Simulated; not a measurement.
**Ti3Ag (P4/mmm): single point from an input typed as a dict**

Wanted for Ti3Ag (P4/mmm): a single point from an input typed as a dict.

All numbers are computed with the Python package of the program. Level of theory: DFT LDA, plane waves, PAW.

### Step 1. Starting point

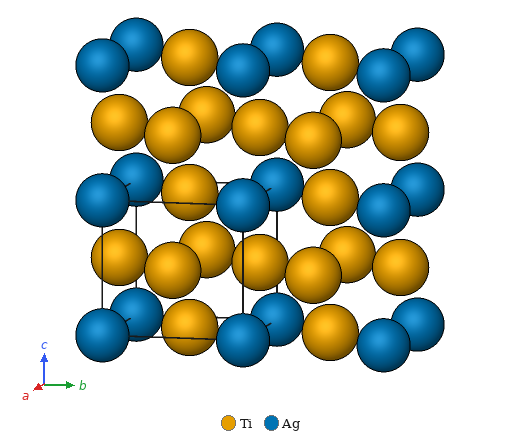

The starting structure, viewed slightly off an axis; titanium amber, silver blue. 1×2×2 cells are drawn. Atoms on cell faces are repeated.

The script holds or builds the structure itself.

### Step 2. The code

The input, run_deck.py:

```python
"""Single point of Ti3Ag through the engine session."""

from collections import Counter

import dft as az
import numpy as np


def main() -> None:
    settings = {
        "crystal": {
            "lattice": [[4.187, 0.0, 0.0], [0.0, 4.187, 0.0], [0.0, 0.0, 3.95]],
            "atoms": [
                {"symbol": "Ti", "position": [0.0, 0.5, 0.5]},
                {"symbol": "Ti", "position": [0.5, 0.0, 0.5]},
                {"symbol": "Ti", "position": [0.5, 0.5, 0.0]},
                {"symbol": "Ag", "position": [0.0, 0.0, 0.0]},
            ],
        },
        "kpoints": {"mp_grid": {"kspacing": 0.3}},
        "hamiltonian": {"xc": "lda"},
        "scf": {"occupations": {"method": "cold", "width": 0.15}},
        "basis": {"ecutwfc": "510 eV"},
        "output": {"forces": True},
    }

    out = az.Session.from_dict(settings).plan(threads=1).execute()
    rep = out.report

    energy = rep["free_energy_ev"]
    print("Ti3Ag: {:.6f} eV = {:.6f} Ry = {:.6f} Ha".format(energy, energy / 13.605693, energy / 27.211386))
    print("Fermi level {:.4f} eV, {} k-points, {} symmetry operations".format(rep["fermi_energy_ev"], rep["n_kpoints"], rep["n_symmetry_ops"]))

    # forces, one row an atom
    forces = np.array(rep["forces_ev_ang"])
    norms = np.linalg.norm(forces, axis=1)
    print("largest force {:.4f} eV/A on atom {}".format(norms.max(), norms.argmax()))
    print(np.array2string(forces, precision=4, suppress_small=True))

    used = rep["setup"]
    print("cutoffs (eV):", used["ecut_ev"], used["ecutrho_ev"], " FFT grid:", used["fft_dense"])
    print("cell volume {:.3f} A^3, {} symmetry operations".format(used["cell_volume_ang3"], used["n_sym_ops"]))

    told = Counter((n["data"]["severity"], n["data"]["kind"]) for n in out.notices if n["event"] == "notice")
    for (severity, kind), count in sorted(told.items()):
        print(f"{severity:8s} {kind} x{count}")


if __name__ == "__main__":
    main()
```

### Step 3. Launch

Started as:

```console
> python run_deck.py
```

The program printed:

```text
Ti3Ag: -14808.673761 eV = -1088.417456 Ry = -544.208728 Ha
Fermi level 13.9624 eV, 40 k-points, 16 symmetry operations
largest force 0.0000 eV/A on atom 3
[[-0.  0.  0.]
 [-0. -0. -0.]
 [ 0. -0. -0.]
 [ 0.  0.  0.]]
cutoffs (eV): 510.0 2040.0  FFT grid: [32, 32, 30]
cell volume 69.247 A^3, 16 symmetry operations
audit    band_cg_iterations x1
audit    preconditioner_resolved x1
```

Run time: 4.2 s. Hardware: 1 thread of Arm Neoverse V2, shared host; peak memory 0.44 GiB.

Lines on the test bed's own set-up are left out of the output.

### Step 4. What the engine kept of the run

The report of the run holds:

```csv
item,value
SCF cycles in all,7
k-points solved,40
plane waves,1823
bands,32
valence electrons,55
free energy (eV),-14808.67376
Fermi level (eV),13.962
```

### Step 5. Again, from the shell

Run from a file, the same calculation prints its log.

The input, input.yaml:

```yaml
crystal:
  lattice:
    - [4.187, 0.0, 0.0]
    - [0.0, 4.187, 0.0]
    - [0.0, 0.0, 3.95]
  atoms:
    - { symbol: Ti, position: [0.0, 0.5, 0.5] }
    - { symbol: Ti, position: [0.5, 0.0, 0.5] }
    - { symbol: Ti, position: [0.5, 0.5, 0.0] }
    - { symbol: Ag, position: [0.0, 0.0, 0.0] }
kpoints:
  mp_grid: { kspacing: 0.3 }
hamiltonian:
  xc: lda
scf:
  occupations: { method: cold, width: 0.15 }
basis:
  ecutwfc: "510 eV"
output:
  forces: true
```

Started as:

```console
> dft run input.yaml --threads 1 --pin off --max-ram 3072MiB --backend cpu --events-out ev --progress --plain --runs-dir out
```

The program printed (excerpt; [...] marks lines left out):

```text
Warning: RAYON_NUM_THREADS=1 ignored (pool sized by the plan → 1); use --threads N
[...]
Pseudopotentials: kind: paw
Pseudopotential: Ti, paw, valence charge 12, recommended cutoff 420 eV (normal), Ti.paw
Pseudopotential: Ag, paw, valence charge 19, recommended cutoff 420 eV (normal), Ag.paw
Functional definition: SPW92
[...]
Crystal: 4 atoms, lattice volume = 69.247 Å³
Basis set: ecut = 510 eV, 1823 PW (Γ)
Bands: 32, of which v1, the nominal top of the filled ones, is band 28 counted from 1 (27 counted from 0)
Symmetry: 16 space group operations
Space group: P4/mmm (ITA 123), of the structure as read, at distance tolerance 4.1e-5 Å
k-points: 40 of 216
[...]
SCF iter   1: F=—  HF=-14808.684322 eV  |F-HF|=—  |Δ(HF+E_count)|=         —  Δρ=9.36e-3  dr2=5.75e-2  ethr=1.77e-3  ⟨swp⟩=3.5  Hψ=3872  notcnv=0
[...]
SCF iter   7: F=-14808.673761 eV  HF=-14808.673761 eV  |F-HF|=2.64e-8  |Δ(HF+E_count)|=   3.56e-8  S|Δr|=    0.00e0  Δρ=5.59e-6  dr2=3.15e-8  ethr=1.82e-10  ⟨swp⟩=4.0  Hψ=3940  notcnv=0
[...]
SCF converged after 7 iterations
Stability not checked: this state was not tested for a lower state beside it, because cold or Methfessel-Paxton smearing, or corrected tetrahedra, fill the levels in a way that the test cannot read (fill_not_monotonic; see scf.lower_state_search)
Free energy (F): -14808.673761 eV
[...]
E sigma→0 (E₀):  -14808.675784 eV
Entropy (-TS):   0.006069 eV (1.517 meV/atom)
Fermi energy:    13.962442 eV
[...]
--- Forces (eV/Å), atoms counted from 1 ---
  atom   1  Ti    -0.00000000     0.00000000     0.00000000
  atom   2  Ti    -0.00000000    -0.00000000    -0.00000000
  atom   3  Ti     0.00000000    -0.00000000    -0.00000000
  atom   4  Ag     0.00000000     0.00000000     0.00000000
[...]
```

Wall time 3.9 s (1 thread of Arm Neoverse V2, shared host); peak memory 0.36 GiB.

Script and command line differ by 0.000 meV in the energy.

### Step 6. What came out

```
       quantity                                value
    free energy  -14808.6738 eV (-3702.1684 eV/atom)
gap on the mesh                                 none
  largest force                           0.000 eV/Å
```

**Reading.** The mesh shows no gap. All forces vanish by symmetry. Caveats:
- For a metal this k-point mesh is coarse: on a finer one energies can move by several to tens of meV an atom and pressures by half a GPa or more, differences at one mesh by less.
- An absolute Fermi energy rests on an arbitrary zero of the periodic potential and has no direct meaning.
